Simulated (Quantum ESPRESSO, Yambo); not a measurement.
# Excitons of RbCl (Fm-3m) on ever denser meshes, part 3 of 3

Aim: follow the lowest exciton of RbCl (Fm-3m) as the mesh is refined.

Quantum ESPRESSO 7.5 and Yambo 5.3.0; PBE and many-body steps on it, plane waves. Known limits of the many-body steps: not at the basis limit; no spin-orbit coupling in some runs; bindings not settled in the k mesh.

So far. Step 8 (Empty states on the mesh, 6×6×6 mesh, 48 bands): On this mesh the gap is 4.958 eV. Step 10 (k mesh (6×6×6)): The lowest state lies at 6.877 eV, 0.882 eV under the direct gap.

### 11. Empty states on the mesh, 8×8×8 mesh, 48 bands

This step: Quantum ESPRESSO 7.5; DFT, PBE with spin-orbit coupling, plane waves, norm-conserving pseudopotentials.

File pw.in:

```
&control
  calculation = 'nscf'
  prefix = 'x'
  outdir = 'o'
  pseudo_dir = 'pseudo'
/
&system
  ibrav = 0
  nat = 2
  ntyp = 2
  ecutwfc = 50.0
  nbnd = 48
  force_symmorphic = .true.
  noncolin = .true.
  lspinorb = .true.
/
&electrons
  conv_thr = 1e-9
  electron_maxstep = 80
  diago_full_acc = .true.
  diago_thr_init = 5e-6
/
ATOMIC_SPECIES
  Rb 85.468 Rb.upf
  Cl 35.45 Cl.upf
CELL_PARAMETERS angstrom
  0.0000000000 3.2895000000 3.2895000000
  3.2895000000 0.0000000000 3.2895000000
  3.2895000000 3.2895000000 -0.0000000000
ATOMIC_POSITIONS crystal
  Rb 0.0000000000 0.0000000000 0.0000000000
  Cl 0.5000000000 0.5000000000 0.5000000000
K_POINTS automatic
  8 8 8 0 0 0
```

Run with:

```sh
OMP_NUM_THREADS=1 mpirun -n 8 pw.x -nk 4 -in pw.in > pw.out
```

The program printed:

```text
[banner, memory and clock lines left out]
Program PWSCF v.7.5 starts

     Atomic positions and unit cell read from directory:
     o/x.save/

     Message from routine setup:
     using ibrav=0 with symmetry is DISCOURAGED, use correct ibrav instead

     bravais-lattice index     =            0
     lattice parameter (alat)  =       8.7911  a.u.
     unit-cell volume          =     480.4147 (a.u.)^3
     number of atoms/cell      =            2
     number of atomic types    =            2
     number of electrons       =        16.00
[...]
6.0644   6.0644   9.0424   9.0424   9.0424   9.0424   9.0559   9.0559
[...]
k = 0.0884 0.0884-0.0884 (  2830 PWs)   bands (ev):

[...]
k = 0.1768 0.1768-0.1768 (  2872 PWs)   bands (ev):

[...]
15.6793  15.6793  15.7232  15.7232  17.1820  17.1820  17.2531  17.2531
    17.7922  17.7922  20.7058  20.7058  20.8096  20.8096  20.8460  20.8460

          k = 0.2652 0.2652-0.2652 (  2869 PWs)   bands (ev):

     [... further k-points ...]

     highest occupied, lowest unoccupied level (ev):     1.1060    6.0644

     XML data file, pseudopotentials, collected wavefunctions
```

Run time: 10 s. Hardware: 8 MPI ranks of Intel Xeon at 2.60GHz (Ice Lake), shared host; peak memory 0.53 GiB.

Numbers from this step:

```
gap                                                           : 4.958 eV
k of the valence top                                          : 0, 0, 0
k of the conduction bottom                                    : 0, 0, 0
least direct gap                                              : 4.958 eV
k points computed                                             : 29
lowest point of the top converged band, above the valence top : 19.08 eV
```

On this mesh the gap is 4.958 eV.

### 12. Conversion and set-up

This step: Yambo 5.3.0; conversion and set-up on PBE with spin-orbit coupling, plane waves, norm-conserving pseudopotentials.

Run with:

```sh
(cd o/x.save; p2y > p2y.log; mv SAVE ../..); yambo > setup.log
```

The program printed:

```text
 Yambo, version 5.3.0

 [02] CORE Variables Setup
 =========================

  [02.01] Unit cells
  ==================

  Cell kind             :  FCC
  Atoms in the cell     :  Rb  Cl
  number of Rb atoms    :  1
  number of Cl atoms    :  1

  List of atomic masses
  Mass of Rb    :  85.46800
  Mass of Cl    :  35.45000

  List of atomic coordinates    : [cc]
  Rb1       :  0.000000  0.000000  0.000000  order 1
  Cl1       :  6.216254  6.216254  6.216254  order 2

  Alat factors          :  6.216254  6.216254  6.216254 [a.u.]
  Direct lattice volume :  480.4147 [a.u.]
[...]
Q [ 1]         [rlu]:  0.000000  0.000000  0.000000
 Q [ 2]         [rlu]: -0.41871E-17 -0.41871E-17  0.12500
 Q [ 3]         [rlu]: -0.83742E-17 -0.83742E-17  0.25000
[...]
Q [ 8]         [rlu]:  0.47137E-16  0.12500      0.37500
 Q [ 9]         [rlu]: -0.55969E-16  0.12500      0.50000
 Q [10]         [rlu]:  0.71668E-16  0.12500     -0.37500
     [... 17 further rows ...]
 Q [28]         [rlu]:  0.125000 -0.500000 -0.375000
 Q [29]         [rlu]:  0.250000 -0.500000 -0.250000

  [03.01] X indexes
  =================

   [03.01.01] Sigma indexes
   ========================

 [06] Game Over & Game summary
```

### 13. k mesh (8×8×8)

This step: Bethe-Salpeter equation on PBE with a scissors shift with spin-orbit coupling, plane waves, norm-conserving pseudopotentials.

File bse7.in:

```
optics
bss
bse
em1s
dipoles
rim_cut
RandQpts= 1000000
RandGvec= 1 RL
Chimod= "HARTREE"
BSKmod= "SEX"
BSEmod= "resonant"
BSSmod= "d"
BSENGexx= 20 Ry
BSENGBlk= 4 Ry
% BSEQptR
 1 | 1 |
%
% BSEBands
 13 | 18 |
%
% BEnRange
 0 | 10 | eV
%
% BDmRange
 0.1 | 0.1 | eV
%
BEnSteps= 101
% BLongDir
 1 | 0 | 0 |
%
% BndsRnXs
 3 | 48 |
%
NGsBlkXs= 4 Ry
% LongDrXs
 1 | 1 | 1 |
%
% KfnQP_E
 2.801 | 1.0 | 1.0 |
%
WRbsWF
FFTGvecs= 30 Ry
```

Run with:

```sh
OMP_NUM_THREADS=2 mpirun -n 4 yambo -F bse7.in -J bse7 -C bse7 > bse7.log
```

The program printed:

```text
 Yambo, version 5.3.0

 [02] CORE Variables Setup
 =========================

  [... cell, symmetries and grids as in the set-up ...]

  [02.05] Energies & Occupations
  ==============================

  [X] === General ===
  [X] Electronic Temperature                        :  0.000000  0.000000 [eV K]
  [X] Bosonic    Temperature                        :  0.000000  0.000000 [eV K]
  [X] Finite Temperature mode                       : no
  [X] El. density                                   :  0.22475E+24 [cm-3]
  [X] Fermi Level                                   :  1.106004 [eV]

  [X] === Gaps and Widths ===
  [X] Conduction Band Min                           :  4.958438 [eV]
  [X] Valence Band Max                              :  0.000000 [eV]
  [X] Filled Bands                                  :  16
  [X] Empty Bands                                   :   17   48
  [X] Direct Gap                                    :  4.958438 [eV]
  [X] Direct Gap localized at k                     :  1
  [X] Indirect Gap                                  :  4.958438 [eV]
  [X] Indirect Gap between kpts                     :  1  1
  [X] Last valence band width                       :  0.346788 [eV]
  [X] 1st conduction band width                     :  2.742181 [eV]

 [03] Transferred momenta grid and indexing
 ==========================================

 [BZ sampling] Q-grid is User defined and/or read from the database

 IBZ Q-points                                      :  29
 BZ  Q-points                                      :   512

 K/Q-points units:
 rlu = crystal or reduced units; cc = cartesian coordinates; iku = interal k-units

 Q [ 1]         [rlu]:  0.000000  0.000000  0.000000
 Q [ 2]         [rlu]: -0.41871E-17 -0.41871E-17  0.12500
[...]
X matrix size                                    :   65
  X band range                                     :    3   48
  X e/h energy range                               : -1.000000 -1.000000 [eV]
  X Time ordering                                  : T
  X Hxc Kernel                                     : HARTREE
  X Drude frequency                                :  0.000000  0.000000
  X poles                                          :  100.0000 [o/o]
  RL vectors in the sum                            :  1411
  [r,Vnl] included                                 : yes
  Field direction                                  :  0.577350E-5  0.577350E-5  0.577350E-5
  BZ energy Double Grid                            : no
  BZ energy DbGd points                            : 0
  BZ Q point size factor                           : -1.000000
  X Optical Averaged directions                    : none

 [08] Bethe Salpeter Equation driver
 ===================================

  [08.01] Bethe Salpeter Equation @q1
  ===================================

   [08.01.01] Transition pre-analysis @q1
   ======================================

   [08.01.02] Transition Groups build-up @q1
   =========================================

   [BSK] Transition groups (total):   58
   [BSK] Size (resonant):   4096
   [BSK]         (total):   4096
   [BSK] N. of matrices :  1

   [08.01.03] Loading Dipoles @q1
   ==============================

   [08.01.04] Independent Particles properties @q1
   ===============================================

   ==========================================================

   [BSE] Exchange components :   749
   [BSE] Correlation components :    65   385

    [08.01.05.01] Screened interaction header I/O
    =============================================

    [08.01.05.02] Main kernel loop
    ==============================

    [08.01.05.03] Wave-Function Phases
    ==================================

    [BSE] WF phases found       :  38.19444 [o/o]

   [08.01.06] BSE solver(s) @q1
   ============================

   [08.01.07] Diago Solver @q1
   ===========================

 [11] Game Over & Game summary
```

This step gave:

```
transitions in the window                                      : 4096
direct gap of the transition levels                            : 7.759 eV
lowest state                                                   : 6.918 eV
first strong exciton (over a fiftieth of the strongest listed) : 6.945 eV
binding of the lowest state below the direct gap               : 0.8418 eV
Coulomb term of one mesh cell                                  : 0.5674 eV
```

The binding is 1.5 times the screened Coulomb term of one mesh cell (0.57 eV), so it is not shown settled.

The lowest state lies at 6.918 eV, 0.842 eV under the direct gap.

The window of bands is narrower than in the first exciton run, so this row is not like for like with it.

### 14. Spectrum in a wider window

File bse8.in:

```
optics
bss
bse
em1s
dipoles
rim_cut
RandQpts= 1000000
RandGvec= 1 RL
Chimod= "HARTREE"
BSKmod= "SEX"
BSEmod= "resonant"
BSSmod= "h"
BSENGexx= 20 Ry
BSENGBlk= 4 Ry
% BSEQptR
 1 | 1 |
%
% BSEBands
 13 | 22 |
%
% BEnRange
 0 | 13 | eV
%
% BDmRange
 0.1 | 0.1 | eV
%
BEnSteps= 131
% BLongDir
 1 | 0 | 0 |
%
% BndsRnXs
 3 | 48 |
%
NGsBlkXs= 4 Ry
% LongDrXs
 1 | 1 | 1 |
%
% KfnQP_E
 2.801 | 1.0 | 1.0 |
%
BSHayTrs= -0.02
FFTGvecs= 30 Ry
```

Run with:

```sh
OMP_NUM_THREADS=2 mpirun -n 4 yambo -F bse8.in -J bse8,bse7_W -C bse8 > bse8.log
```

The program printed:

```text
 Yambo, version 5.3.0

 [02] CORE Variables Setup
 =========================

  [... cell, symmetries and grids as in the set-up ...]

  [02.05] Energies & Occupations
  ==============================

  [X] === General ===
  [X] Electronic Temperature                        :  0.000000  0.000000 [eV K]
  [X] Bosonic    Temperature                        :  0.000000  0.000000 [eV K]
  [X] Finite Temperature mode                       : no
  [X] El. density                                   :  0.22475E+24 [cm-3]
[...]
[BSE] WF phases found       :  38.46264 [o/o]

   [08.01.06] BSE solver(s) @q1
   ============================

   [08.01.07] Haydock Solver in the optics basis @q1 using the hermitian scheme
   ============================================================================

   Accuracy (requested)      : -0.020000 [o/o]

   [WARNING] [EPS_extend] Possible inaccuracy in the EPS prolungation

   [WARNING] [EPS_extend] Possible inaccuracy in the EPS prolungation

   [WARNING] [EPS_extend] Possible inaccuracy in the EPS prolungation

   [WARNING] [EPS_extend] Possible inaccuracy in the EPS prolungation
   Iterations                :   48

 [11] Game Over & Game summary
```

Numbers from this step:

```yaml
transitions_in_the_window: 12288
direct_gap_of_the_transition_levels: 7.759 eV
```

The ε₂ has structure finer than the step of the table below, so its rows give means over 0.5 eV, whole bins alone (the curve runs from 0 to 13 eV). Peaks (eV: height): BSE 6.90: 3.33, 7.50: 2.75, 7.90: 4.10, 8.70: 1.39, 11.50: 1.64; no electron-hole interaction 8.20: 0.622, 9.70: 2.17, 10.70: 2.81, 12.30: 1.73, 12.70: 1.75.

Field along x; broadening 0.1 eV; transition window only. Limits: finite bands, cutoff and mesh; exciton not shown settled in the k mesh. ε₂ against photon energy; means over each step:

| photon energy (eV) | BSE | no electron-hole interaction |
| --- | --- | --- |
| 0.5 | 0.00355 | 0.00212 |
| 1.0 | 0.00408 | 0.00235 |
| 1.5 | 0.00475 | 0.00263 |
| 2.0 | 0.00561 | 0.00296 |
| 2.5 | 0.00673 | 0.00336 |
| 3.0 | 0.00823 | 0.00385 |
| 3.5 | 0.0103 | 0.00446 |
| 4.0 | 0.0134 | 0.00523 |
| 4.5 | 0.0183 | 0.00623 |
| 5.0 | 0.0268 | 0.00757 |
| 5.5 | 0.0441 | 0.00943 |
| 6.0 | 0.0941 | 0.0122 |
| 6.5 | 0.610 | 0.0166 |
| 7.0 | 1.85 | 0.0249 |
| 7.5 | 1.95 | 0.0577 |
| 8.0 | 2.78 | 0.267 |
| 8.5 | 1.11 | 0.401 |
| 9.0 | 0.938 | 0.911 |
| 9.5 | 0.615 | 1.39 |
| 10.0 | 0.424 | 2.00 |
| 10.5 | 0.264 | 2.40 |
| 11.0 | 0.370 | 1.73 |
| 11.5 | 1.14 | 0.609 |
| 12.0 | 0.570 | 0.800 |
| 12.5 | 0.139 | 1.55 |

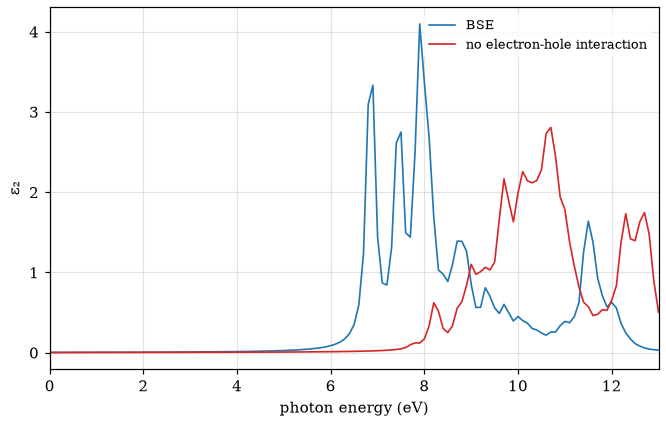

ε₂, plotted against photon energy.

### 15. The runs together

| run | mesh | transitions | broadening (eV) | direct gap (eV) | lowest state (eV) | binding (eV) | mesh cell's term (eV) | tallest peak (eV) | height |
| --- | --- | --- | --- | --- | --- | --- | --- | --- | --- |
| excitons | 4×4×4 | 768 | 0.1 | 7.759 | 6.585 | 1.174 | 1.134 | 7.70 | 3.50 |
| k mesh (6×6×6) | 6×6×6 | 1728 | 0.1 | 7.759 | 6.877 | 0.882 | 0.757 | 8.20 | 1.97 |
| k mesh (8×8×8) | 8×8×8 | 4096 | 0.1 | 7.759 | 6.918 | 0.842 | 0.567 | 8.00 | 2.46 |
| spectrum in a wider window | 8×8×8 | 12288 | 0.1 | 7.759 | - | - | - | 7.90 | 4.10 |

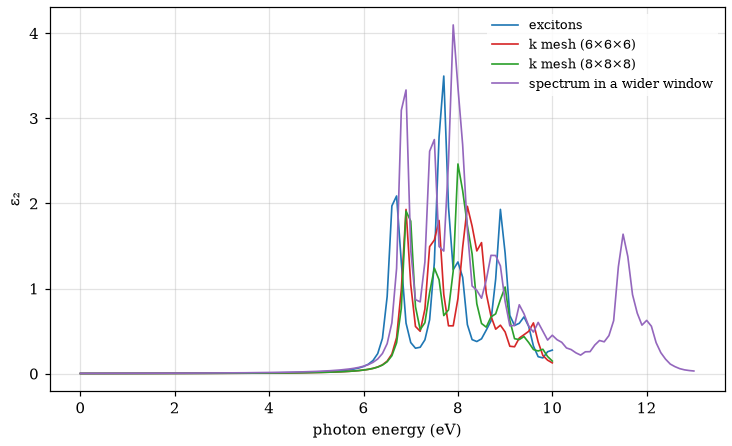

The spectra of the runs.

### 16. Summary of results

```
excitons                   : lowest state 6.585 eV (not settled in the k mesh)
k mesh (6×6×6)             : lowest state 6.877 eV (not settled in the k mesh)
k mesh (8×8×8)             : lowest state 6.918 eV (not settled in the k mesh)
spectrum in a wider window : tallest peak 7.9 eV
```

What this shows: On the 4×4×4 mesh the lowest exciton lies at 6.585 eV, 1.174 eV below the direct gap; one cell of the mesh carries a screened Coulomb term of 1.13 eV, so this binding is not shown settled. That state is dark or weak; the first strong one lies at 6.610 eV. Bindings below are those of the lowest state. Between the two densest meshes the binding falls by 0.21 of the fall in the mesh cell's term (the screened Coulomb energy of a charge repeated on the supercell that the mesh stands for), so it has nearly stopped following the mesh. k mesh (6×6×6), against «excitons (4×4×4)»: the lowest state moves by +0.292 eV (keys changed: BSEBands, the mesh and the band window). k mesh (8×8×8), against «k mesh (6×6×6)»: the lowest state moves by +0.040 eV. Spectrum in a wider window, against «k mesh (8×8×8)»: the tallest peak goes from 8.00 eV to 7.90 eV (keys changed: BSEBands, BSSmod, BEnRange, BSHayTrs, BEnSteps and the band window). Lines within a few meV of each other can be one level split by numerical noise, or distinct levels. Screening is static and electronic alone, and only transitions inside the band window count.

[Paths, hosts, dates, memory and timing lines, banners, echoed tables and standing remarks are left out of the program output.]

[Logs are printed without paths, hosts, clocks, repeated set-up lines and the standing remarks that a program may print on its own settings, such as how far it seeks lower states.]

[Runs of the session that timed out or met a known fault of the program may be left out.]

[Hosts, paths, dates, database ids (printed as entryN), source tags and the programs' standing remarks are cut or masked in the printed files.]
